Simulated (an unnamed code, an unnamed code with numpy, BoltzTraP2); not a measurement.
# RbBr: band edges, effective masses and transport, part 2 of 3

Wanted: the gap, valleys, effective masses and constant-relaxation-time transport of RbBr.

unnamed code; DFT LDA, scalar-relativistic, plane waves, PAW.

So far, gap on the ground-state mesh (eV): step 2 (a first look on a coarse mesh) 3.67; step 3 (relaxing cell and atoms, k-mesh 6×6×6, smearing width 0.02 eV) 4.11. The relaxed cell has a = 3.968 Å (conventional setting).

## Step 6: Band mesh and path

A mesh of 16×16×16 points at fixed density shows where the extrema lie and feeds the interpolation.

input.yaml reads:

```yaml
crystal:
  lattice:
    - [3.9675089043, 0.0, 0.0]
    - [0.0, 3.9675089043, 0.0]
    - [0.0, 0.0, 3.9675089043]
  atoms:
    - { symbol: Rb, position: [0.0, 0.0, 0.0] }
    - { symbol: Br, position: [0.5, 0.5, 0.5] }
kpoints:
  mp_grid: { grid: [6, 6, 6] }
  band_path:
    path:
      - [[0.0, 0.0, 0.0], [0.0, 0.5, 0.0], [0.5, 0.5, 0.0], [0.0, 0.0, 0.0], [0.5, 0.5, 0.5], [0.0, 0.5, 0.0]]
      - [[0.5, 0.5, 0.5], [0.5, 0.5, 0.0]]
    npoints: 8
hamiltonian:
  xc: lda
scf:
  occupations: { method: gaussian, width: 0.01 }
  n_extra_bands: 8
output:
  eigenvalues: true
  boltztrap: { nscf_kmesh: [16, 16, 16] }
checkpoint:
  read: start.run
  write: ck
  compress: false
  write_wavefunctions: false
  write_every: 100000
```

Run with:

```console
> dft run input.yaml --threads 2 --pin off --max-ram 5120MiB --backend cpu --events-out ev --progress --plain --runs-dir out
```

Numbers of over 12 decimals in the logs are rounded to 6 here.

The program printed:

```text
[...]
Crystal: 2 atoms, lattice volume = 62.453 Å³
Basis set: ecut = 420 eV, 1213 PW (Γ)
Bands: 16, of which v1, the nominal top of the filled ones, is band 8 counted from 1 (7 counted from 0)
Symmetry: 48 space group operations
[...]
k-points: 20 of 216
[...]
SCF iter   2: F=-5868.127287 eV  HF=-5868.127287 eV  |F-HF|=9.09e-12  |Δ(HF+E_count)|=   9.48e-8  Δρ=1.54e-7  dr2=1.02e-11  ethr=1.00e-12  ⟨swp⟩=6.0  Hψ=1275  notcnv=0
SCF 1 converged in 2 iterations: F = -5868.127287 eV  dr2 = 1.02e-11
[...]
NSCF: frozen V_eff on 50 k-points
[...]
SCF converged after 2 iterations
Free energy (F): -5868.127287 eV
[...]
Internal energy: -5868.127287 eV  (E = F + TS)
E sigma→0 (E₀):  -5868.127287 eV
Fermi energy:    5.539581 eV
[...]
--- Band table (eV; the first three rows and the last of 20) ---
  k-point 0: bands = [... 4 lower, -5.3607, 3.3292, 3.3292, 3.3292, 7.5954, 8.6333, 8.6333, 13.6230, ... 4 higher]
  k-point 1: bands = [... 4 lower, -5.3411, 2.6821, 3.2934, 3.2934, 8.3503, 8.8629, 9.3855, 13.4693, ... 4 higher]
  k-point 2: bands = [... 4 lower, -5.3015, 1.7388, 3.2184, 3.2184, 9.5063, 9.8030, 10.9264, 13.0148, ... 4 higher]
  k-point 19: bands = [... 4 lower, -5.6881, 1.7815, 1.7815, 1.7815, 11.8743, 11.8743, 11.8743, 13.2702, ... 4 higher]
```

Elapsed: 3 s, on 2 threads of Arm Neoverse V2, shared host; peak memory 0.31 GiB; 5.7 s of CPU time.

Electronic bands along the path, in eV, zero at the Fermi level of the run; v1 is the highest filled band, c1 the lowest empty one:

```tsv
point	v3	v2	v1	c1	c2	c3	c4
Γ	-2.21	-2.21	-2.21	2.06	3.09	3.09	8.08
X	-4.19	-2.36	-2.36	4.56	5.32	5.96	6.42
M	-3.26	-3.26	-2.06	2.97	4.00	5.81	5.81
Γ	-2.21	-2.21	-2.21	2.06	3.09	3.09	8.08
R	-3.76	-3.76	-3.76	6.33	6.33	6.33	7.73
X	-4.19	-2.36	-2.36	4.56	5.32	5.96	6.42
jump to R	-3.76	-3.76	-3.76	6.33	6.33	6.33	7.73
M	-3.26	-3.26	-2.06	2.97	4.00	5.81	5.81
```

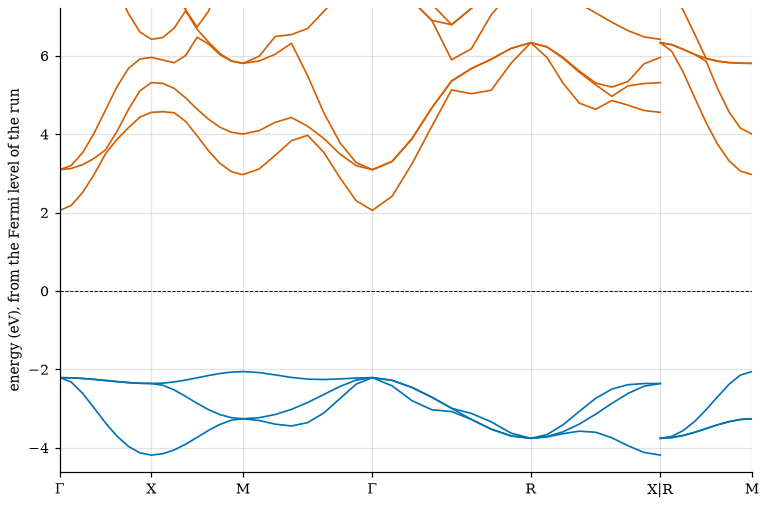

Electronic bands along the path; lines of filled and empty bands in two colours.

On this path the gap is indirect, 4.11 eV, with the valence top at M and the conduction bottom at Γ. The least direct gap is 4.27 eV.

## Step 7: Curvature at the band edges

The curvature is taken from levels at small steps around each extremum, in 13 directions and at two step lengths.

input.yaml, the sections that differ from step 6:

```yaml
kpoints:
  mp_grid: { grid: [6, 6, 6] }
output:
  eigenvalues: true
  eigenstates:
    kpoints:
      - [0.0, 0.0, 0.0]
      - [0.005051589, 0.0, 0.0]
      - [0.0, 0.005051589, 0.0]
      - [0.0, 0.0, 0.005051589]
      - [0.003572013, 0.003572013, 0.0]
      - [0.003572013, -0.003572013, 0.0]
      - [0.003572013, 0.0, 0.003572013]
      - [0.003572013, 0.0, -0.003572013]
      [... 204 more points cut here ...]
# crystal, hamiltonian, scf, checkpoint: as in step 6
```

The program printed:

```text
[...]
Crystal: 2 atoms, lattice volume = 62.453 Å³
Basis set: ecut = 420 eV, 1213 PW (Γ)
Bands: 16, of which v1, the nominal top of the filled ones, is band 8 counted from 1 (7 counted from 0)
Symmetry: 48 space group operations
[...]
k-points: 20 of 216
[...]
SCF iter   2: F=-5868.127287 eV  HF=-5868.127287 eV  |F-HF|=9.09e-12  |Δ(HF+E_count)|=   9.48e-8  Δρ=1.54e-7  dr2=1.02e-11  ethr=1.00e-12  ⟨swp⟩=6.0  Hψ=1275  notcnv=0
SCF 1 converged in 2 iterations: F = -5868.127287 eV  dr2 = 1.02e-11
[...]
SCF converged after 2 iterations
Free energy (F): -5868.127287 eV
[...]
Internal energy: -5868.127287 eV  (E = F + TS)
E sigma→0 (E₀):  -5868.127287 eV
Fermi energy:    5.539581 eV
[...]
--- Band table (eV; the first three rows and the last of 20) ---
  k-point 0: bands = [... 4 lower, -5.3607, 3.3292, 3.3292, 3.3292, 7.5954, 8.6333, 8.6333, 13.6230, ... 4 higher]
  k-point 1: bands = [... 4 lower, -5.3411, 2.6821, 3.2934, 3.2934, 8.3503, 8.8629, 9.3855, 13.4693, ... 4 higher]
  k-point 2: bands = [... 4 lower, -5.3015, 1.7388, 3.2184, 3.2184, 9.5063, 9.8030, 10.9264, 13.0148, ... 4 higher]
  k-point 19: bands = [... 4 lower, -5.6881, 1.7815, 1.7815, 1.7815, 11.8743, 11.8743, 11.8743, 13.2702, ... 4 higher]
```

It took 3.6 s on 2 threads; peak memory 0.34 GiB.

This step gave:

```yaml
gap: 4.112 eV
least_direct_gap_at_the_extrema: 4.266 eV
```

Principal masses from central differences at 0.008 and 0.03 1/Å; none where several bands meet, where no mass tensor could be fitted or where the gap at the point is too small for a parabola. Band extrema:

```tsv
band	point	k1	k2	k3	valleys in the zone	degeneracy	E - E_VBM (eV)	direct gap there (eV)	m1 (m_e)	m2 (m_e)	m3 (m_e)	DOS mass of one valley (m_e)	conductivity mass (m_e)	non-parabolicity (1/eV)
conduction	Γ	0	0	0	1	1	4.112	4.266	0.285	0.285	0.285	0.285	0.285	-
conduction	M	0	-0.5	-0.5	3	1	5.025	5.025	0.412	0.5	0.5	0.469	0.467	-
valence	M	0	-0.5	-0.5	3	1	0	5.025	0.405	2.91	2.91	1.51	0.95	-
valence	Γ	0	0	0	1	3	-0.1545	4.266	-	-	-	-	-	-
```

Cartesian directions of the cell. Directional masses, by row:

```tsv
band	point	branch from the edge	offset from the edge (eV)	m along 100 (m_e)	m along 010 (m_e)	m along 001 (m_e)	m along 110 (m_e)	m along 101 (m_e)	m along 011 (m_e)	m along 111 (m_e)
conduction	Γ	1	0	0.285	0.285	0.285	0.285	0.285	0.285	0.285
conduction	M	1	0	0.412	0.5	0.5	0.452	0.452	0.5	0.467
valence	M	1	0	0.404	2.9	2.9	0.712	0.712	2.91	0.951
valence	Γ	1	0	6.79	6.79	6.79	6.85	6.85	6.85	1.58
valence	Γ	2	0	6.79	6.79	6.79	1.14	1.14	1.14	1.58
valence	Γ	3	0	0.316	0.316	0.316	0.412	0.412	0.412	0.459
```

Band alignment, in eV, zero at the valence-band maximum:

```tsv
	energy (eV)
conduction Γ	4.11
conduction M	5.03
valence M	0.00
valence Γ	-0.15
valence Γ	-0.15
valence Γ	-0.15
```

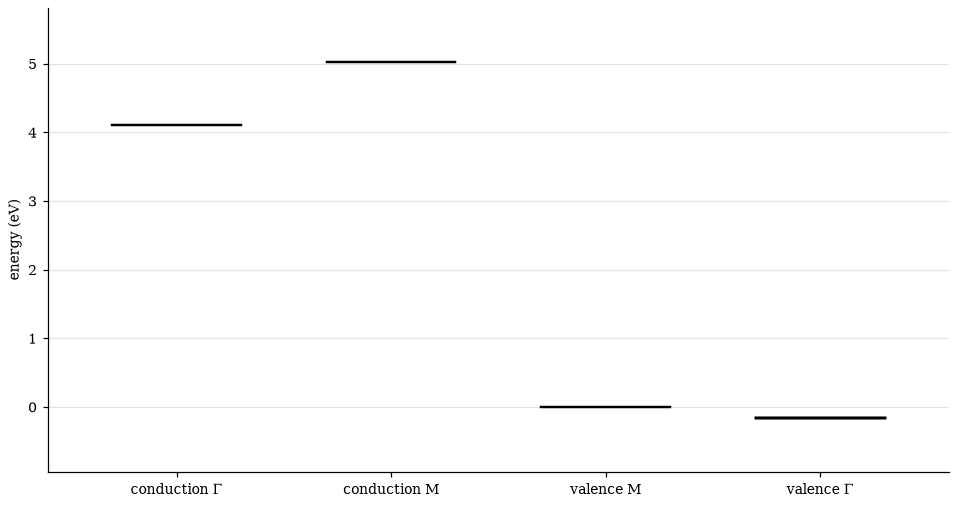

Band alignment.

The refined gap is 4.112 eV, within a few meV of the value on the ground-state mesh.

## Step 8: Transport from the interpolated bands

The bands are interpolated by star functions and summed on a fine mesh. With rigid bands and one relaxation time τ, the Seebeck coefficient is free of τ and the conductivities scale with it.

This step: DFT LDA, scalar-relativistic, plane waves, PAW (unnamed code with numpy post-processing).

This step gave:

```yaml
hole_density_of_states_mass_at_300_k: 3.47 m_e, all valleys
electron_density_of_states_mass_at_300_k: 0.291 m_e, all valleys; rough where light
gap_used: 4.112 eV
```

Rigid bands, constant relaxation time; rows that the mesh does not resolve are left out; x, y and z agree. Transport, by row, the first 40 of 47 rows:

```tsv
T (K)	doping (cm^-3, + holes)	mu - E_VBM (eV)	S x (uV/K)	sigma/tau x (1/(Ω m s))	kappa_e/tau x (W/(m K s))	S² sigma/tau x (W/(m K² s))	R_H, B along z (cm³/C)	Lorenz number (1e-8 V²/K²)	conductivity mass (m_e)	minority/majority carriers	mean S with tau ~ 1/DOS (uV/K)
300	-1.00e21	5.065	-18.9	6.13e19	4.67e14	2.20e10	-0.00622	2.54	0.46	1.30e-86	30.8
300	-3.00e20	4.614	-20.9	2.27e19	1.65e14	9.94e9	-0.0208	2.43	0.372	1.70e-78	-8.8
300	-1.00e20	4.368	-41.4	8.68e18	6.14e13	1.49e10	-0.0624	2.36	0.325	6.90e-74	-20.9
300	-3.00e19	4.226	-86.2	2.77e18	1.82e13	2.06e10	-0.208	2.19	0.305	5.50e-71	-58.2
300	-1.00e19	4.158	-152.4	9.46e17	5.70e12	2.20e10	-0.624	2.01	0.298	2.30e-69	-116.3
300	-3.00e18	4.112	-243.9	2.86e17	1.63e12	1.70e10	-2.08	1.9	0.295	4.60e-68	-202
300	-1.00e18	4.079	-334.8	9.56e16	5.34e11	1.07e10	-6.24	1.86	0.295	4.90e-67	-290.6
300	-1.00e17	4.017	-531.4	9.57e15	5.29e10	2.70e9	-62.4	1.84	0.294	5.40e-65	-486.1
300	1.00e17	0.1911	857.3	2.58e15	1.58e10	1.90e9	31.7	2.04	1.09	5.40e-65	791.7
300	1.00e18	0.1316	658.9	2.58e16	1.58e11	1.12e10	3.17	2.04	1.09	5.40e-67	593.3
300	3.00e18	0.1031	564.4	7.75e16	4.75e11	2.47e10	1.06	2.04	1.09	6.00e-68	498.8
300	1.00e19	0.0716	461.1	2.58e17	1.58e12	5.48e10	0.317	2.05	1.09	5.30e-69	395.6
300	3.00e19	0.0422	367.8	7.71e17	4.77e12	1.04e11	0.105	2.06	1.1	5.70e-70	302.5
300	1.00e20	0.0076	268.8	2.54e18	1.61e13	1.84e11	0.0314	2.1	1.11	4.50e-71	203.8
300	3.00e20	-0.03	186.6	7.41e18	4.92e13	2.58e11	0.0102	2.21	1.14	3.50e-72	121.5
300	1.00e21	-0.0868	119.4	2.27e19	1.67e14	3.23e11	0.00287	2.45	1.24	1.20e-73	47
600	-1.00e21	5.046	-38.8	6.11e19	9.91e14	9.22e10	-0.00623	2.7	0.461	2.60e-43	33.4
600	-3.00e20	4.608	-41.9	2.26e19	3.21e14	3.95e10	-0.0208	2.37	0.375	4.10e-39	-17
600	-1.00e20	4.359	-79.6	8.54e18	1.13e14	5.41e10	-0.0626	2.2	0.33	1.50e-36	-44.2
600	-3.00e19	4.207	-149.6	2.71e18	3.25e13	6.07e10	-0.209	2	0.312	9.70e-35	-108.5
600	-1.00e19	4.12	-231.8	9.20e17	1.05e13	4.94e10	-0.625	1.89	0.306	1.50e-33	-186.9
600	-3.00e18	4.047	-330.7	2.78e17	3.08e12	3.04e10	-2.08	1.85	0.304	2.10e-32	-283.9
600	-1.00e18	3.987	-424	9.28e16	1.02e12	1.67e10	-6.25	1.83	0.304	2.00e-31	-376.5
600	-1.00e17	3.867	-621.8	9.28e15	1.02e11	3.59e9	-62.5	1.83	0.304	2.10e-29	-573.9
600	1.00e17	0.4522	988.6	2.09e15	2.60e10	2.04e9	28.5	2.07	1.35	2.10e-29	892.5
600	1.00e18	0.3331	790.2	2.09e16	2.60e11	1.30e10	2.85	2.07	1.35	2.10e-31	694.1
600	3.00e18	0.2763	695.6	6.27e16	7.80e11	3.03e10	0.949	2.07	1.35	2.30e-32	599.5
600	1.00e19	0.2139	592	2.09e17	2.60e12	7.32e10	0.284	2.07	1.35	2.10e-33	495.9
600	3.00e19	0.1567	497.9	6.25e17	7.78e12	1.55e11	0.0946	2.07	1.35	2.30e-34	401.7
600	1.00e20	0.093	396	2.07e18	2.58e13	3.25e11	0.0282	2.07	1.36	2.00e-35	299.7
600	3.00e20	0.0322	306.6	6.10e18	7.57e13	5.73e11	0.00923	2.07	1.39	2.10e-36	209.7
600	1.00e21	-0.0419	218.1	1.92e19	2.35e14	9.15e11	0.0026	2.04	1.46	1.50e-37	120.8
900	-3.00e20	4.598	-63.5	2.23e19	4.71e14	8.99e10	-0.0209	2.35	0.379	9.00e-26	-25.9
900	-1.00e20	4.342	-113.5	8.34e18	1.57e14	1.07e11	-0.0627	2.09	0.338	7.30e-24	-68.4
900	-3.00e19	4.174	-195.2	2.63e18	4.56e13	1.00e11	-0.209	1.93	0.321	2.10e-22	-146.4
900	-1.00e19	4.065	-282.4	8.91e17	1.49e13	7.11e10	-0.627	1.86	0.316	2.60e-21	-231.9
900	-3.00e18	3.963	-383.5	2.69e17	4.43e12	3.95e10	-2.09	1.83	0.315	3.20e-20	-332.1
900	-1.00e18	3.875	-477.3	8.97e16	1.47e12	2.04e10	-6.27	1.82	0.314	3.00e-19	-425.7
900	-1.00e17	3.696	-675.4	8.98e15	1.47e11	4.10e9	-62.7	1.82	0.314	3.10e-17	-623.7
900	1.00e17	0.7465	1057	1.73e15	2.51e10	1.93e9	24.7	1.61	1.63	3.10e-17	969
```

Mean of the diagonal. The Seebeck coefficient by p-type doping:

```tsv
p-type doping (cm^-3)	300 K (μV/K)	600 K (μV/K)	900 K (μV/K)
1.0e17	857	989	1057
1.0e18	659	790	859
3.0e18	564	696	764
1.0e19	461	592	660
3.0e19	368	498	566
1.0e20	269	396	463
3.0e20	187	307	370
1.0e21	119	218	272
```

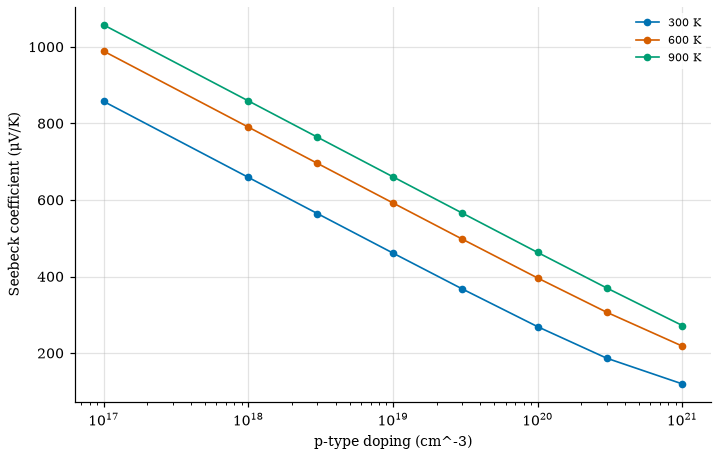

Seebeck coefficient against p-type doping.

The density of states has structure finer than the step of the table below, so its rows give means over 0.5 eV, whole bins alone (the curve runs from -1.5 to 5.58 eV). Peaks (eV: height): -1.38: 5.77, -0.26: 6.71.

Table of density of states by energy, zero at the valence-band maximum; means over each step:

```tsv
energy (eV)	density of states (states/eV/cell)
-1.0	2.93
-0.5	3.73
0.0	1.23
0.5	0
1.0	0
1.5	0
2.0	0
2.5	0
3.0	0
3.5	0
4.0	0.00466
4.5	0.0519
5.0	0.189
```

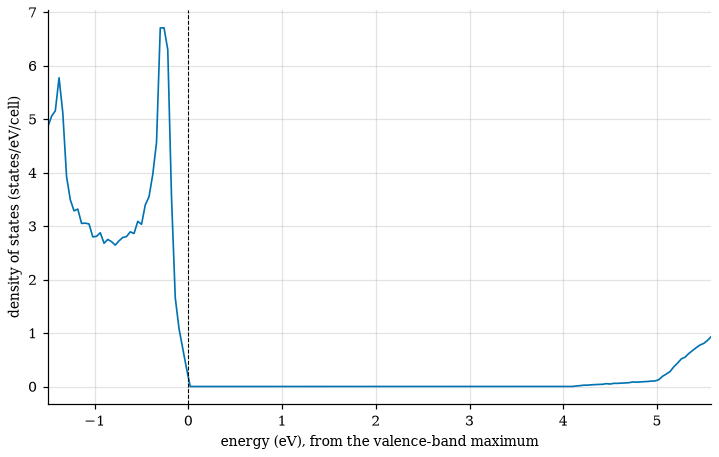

Density of states, plotted against energy.

Settings: bands on 16×16×16 points, 1115 star functions (5 a point), sums on 96×96×96; no shift of the gap.

The thermal density-of-states mass of electrons, 0.29 mₑ, agrees with 0.28 mₑ from the curvature and the valley count.

## Step 9: BoltzTraP2

BoltzTraP2 reads the same dense bands, as an independent check.

This step: DFT LDA, scalar-relativistic, plane waves, PAW; rigid bands, constant relaxation time (BoltzTraP2 26.3.1).

Run with:

```console
> btp2 -vv -n 2 interpolate -m 5 -e -0.15 -E 0.15 boltztrap.boltztrap
> btp2 -vv -n 2 integrate interpolation.bt2 200:900:200
```

The program printed:

```text
[... loader messages cut ...]
INFO    │ successfully loaded a VASP calculation
INFO    │ Fermi energy: 0.203576
INFO    │ Number of independent second-order linear response tensors: 1
INFO    │ Nvalence (before BANDANA) = 16.0
INFO    │ BANDANA output
INFO    │ 5 0.049743 0.122346 True
INFO    │ 6 0.065468 0.122346 True
INFO    │ 7 0.065468 0.128025 True
INFO    │ 8 0.279126 0.436372 True
INFO    │ 9 0.317266 0.436372 True
INFO    │ 10 0.317266 0.441494 True
INFO    │ Nvalence (after BANDANA chops off low and high lying bands) = 6.0
INFO    │ there are 165 irreducible k points in the input
INFO    │ 825 irreducible k points have been requested
INFO    │ 48 unique rotations
INFO    │ 39600 total k points in the sphere
INFO    │ 1052 irreducible k points have been generated
INFO    │ the interpolation took 0.214 s
INFO    │ about to save the results to <dir>
INFO    │ saving the results took 0.0513 s
INFO    │ successfully loaded a BT2 calculation
INFO    │ Fermi energy: 0.203576
INFO    │ sucessfully loaded interpolation.bt2
INFO    │ rebuilding the bands took 0.32 s
INFO    │ computing the DOS took 0.194 s
INFO    │ smoothing the DOS took 0.000801 s
INFO    │ Temperatures: [200. 400. 600. 800.]
INFO    │ Fermi level from DFT: 0.203576
INFO    │ Refined Fermi level: 0.203617
INFO    │ Intrinsic chemical potential for each T: [0.20361731 0.20361731 0.20361731 0.20361731]
INFO    │ Chemical potentials: [0.07307424 0.0733907  0.07370717 ... 0.41802442 0.41834089 0.41865736]
INFO    │ computing the FD moments took 0.475 s
INFO    │ trace output file: interpolation.trace
INFO    │ conductivity/seebeck output file: interpolation.condtens
INFO    │ Hall coefficient output file: interpolation.halltens
INFO    │ JSON output file: interpolation.btj
```

The job ended after 4.5 s (2 threads; peak memory 0.34 GiB).

(Continued in part 3 of 3.)

[Launcher and loader lines and one remark on files are left out of these logs.]

[Logs are printed without paths, hosts, clocks, repeated set-up lines and the standing remarks that a program may print on its own settings, such as how far it seeks lower states.]

[Hosts, paths, dates, database ids (printed as entryN), source tags and the programs' standing remarks are cut or masked in the printed files.]
